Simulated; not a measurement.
**Ni$_{3}$O$_{4}$: single-point calculation (part 1 of 3)**

Ni$_{3}$O$_{4}$ (Cmmm, 7 atoms in the cell), computed with DFT r2SCAN+U, scalar-relativistic, plane waves, PAW, Ueff = 6.2 eV on Ni d, spin-polarised.

The structure derives from a Materials Project entry. Figures and captions count atoms from 1; the log counts them from 0 in places.

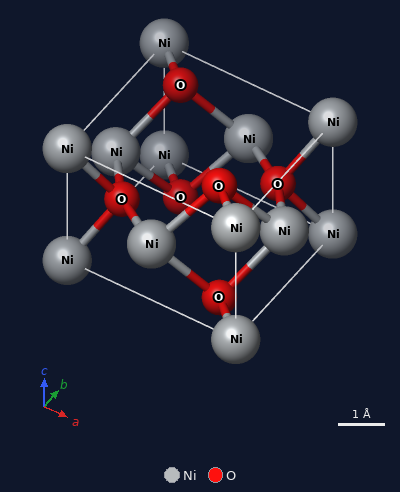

Fig. 1: The structure (ball-and-stick view of the cell of the calculation, seen at an oblique angle). An atom can appear more than once, as a periodic image. Near neighbours in the periodic cell (some may lie outside the picture): Ni has 6 O at 1.86 to 2.07 Å; O has 4 Ni at 1.88 to 2.06 Å; O has 5 Ni at 1.86 to 2.07 Å.

## The input
```yaml
crystal:
  lattice:
    - [2.9770058972, -4.0865331607, 0.0]
    - [2.9770058972, 4.0865331607, 0.0]
    - [0.0, 0.0, 2.8524377362]
  atoms:
    - { symbol: Ni, position: [0.5, 0.0, 0.5], spin: 2.0 }
    - { symbol: Ni, position: [0.0, 0.5, 0.5], spin: 2.0 }
    - { symbol: Ni, position: [0.0, 0.0, 0.0] }
    - { symbol: O, position: [0.79372467, 0.79372467, 0.5] }
    - { symbol: O, position: [0.20627533, 0.20627533, 0.5] }
    - { symbol: O, position: [0.22772481, 0.7722752, 0.0] }
    - { symbol: O, position: [0.7722752, 0.2277248, 0.0] }
basis:
  ecutwfc: 500
kpoints:
  mp_grid: { grid: [4, 4, 6] }
hamiltonian:
  xc: r2scan
  hubbard: { sites: [{ species: Ni, l: d, u_eff: 6.2 }] }
scf:
  occupations: { method: gaussian, width: 0.1 }
  lower_state_search: "off"
output:
  forces: true
  stress: true
  eigenvalues: true
  populations: true
magnetization:
  spin_polarized: true
```

Run on 2 threads of Intel Xeon @ 2.50GHz (Skylake/Cascade Lake), 192 GiB of memory available, shared host.

Run as:
```bash
dft run input.yaml --threads 2 --pin off --max-ram 5120MiB --backend cpu --events-out ev --progress --plain --runs-dir out
```

## What the program printed
```
Ni: projections on atomic orbitals take those of the free atom [Ne] 3s2 3p6 3d8 4s2, of charge +0.00 (hamiltonian.pseudopotentials.projection_atoms); the dataset's partial waves leave at most 1.6e-6 of an orbital's norm unspanned inside its sphere
O: projections on atomic orbitals take those of the free atom [He] 2s2 2p4, of charge +0.00 (hamiltonian.pseudopotentials.projection_atoms); the dataset's partial waves leave at most 1.9e-8 of an orbital's norm unspanned inside its sphere
Engine: dft, x86_64-unknown-linux-gnu
Pseudopotentials: kind: paw
Pseudopotential: Ni, paw, valence charge 18, recommended cutoff 500 eV (meta_gga), Ni.paw
Pseudopotential: O, paw, valence charge 6, recommended cutoff 500 eV (meta_gga), O.paw
Functional definition: r2SCAN
  parameter k0 = 0.174
  parameter k1 = 0.065
  parameter a1 = 4.9479
  exchange = r2scan_x(k0 = k0, k1 = k1, a1 = a1)
  correlation = r2scan_c
Crystal: 7 atoms, lattice volume = 69.403 Å³
Basis set: ecut = 500 eV, 1755 PW (Γ), exchange–correlation on 160×160×96 points (64 copies of the dense FFT grid, shifted against one another)
Bands: 50, of which v1, the nominal top of the filled ones, is band 39 counted from 1 (38 counted from 0)
Symmetry: 8 space group operations
Space group: Cmmm (ITA 65), of the structure as read, at distance tolerance 4.1e-5 Å
Magnetic group: BNS 65.481 (UNI 579), of the structure as read, at distance tolerance 4.1e-5 Å
k-points: 28 of 96
Non-local potential: Ni, projectors of the file, l = 0: 3, l = 1: 2, l = 2: 3, l = 3: 1
Non-local potential: O, projectors of the file, l = 0: 2, l = 1: 2, l = 2: 1
PAW form: soft (Blöchl's): semilocal exchange-correlation on the pseudo side does not see the compensation charge
PAW frozen core: Ni, regenerated for the run's functional (the file was generated under x = pbe(κ = 0.804, μ = 0.2195149727645171), c = pbe(β = 0.06672455060314922))
PAW frozen core: O, regenerated for the run's functional (the file was generated under x = pbe(κ = 0.804, μ = 0.2195149727645171), c = pbe(β = 0.06672455060314922))
PAW one-centre angular grid: Ni, 590 points (default); XC on 160 Gauss nodes
PAW one-centre angular grid: O, 302 points (default); XC on 160 Gauss nodes
Initial density: superposition of atomic densities (chi_scale 0.1, normalization cell, long waves kept (reshape's long-wave potential 0.07 eV rms))
Starting moments: Σ|m| = 4 μB on 2 of 7 sites
Initial wavefunctions: pseudopotential atomic-orbital guess
Functional: x = r2scan, c = r2scan; τ floored in thin density (d = 2e-4 eV/Å³)
```
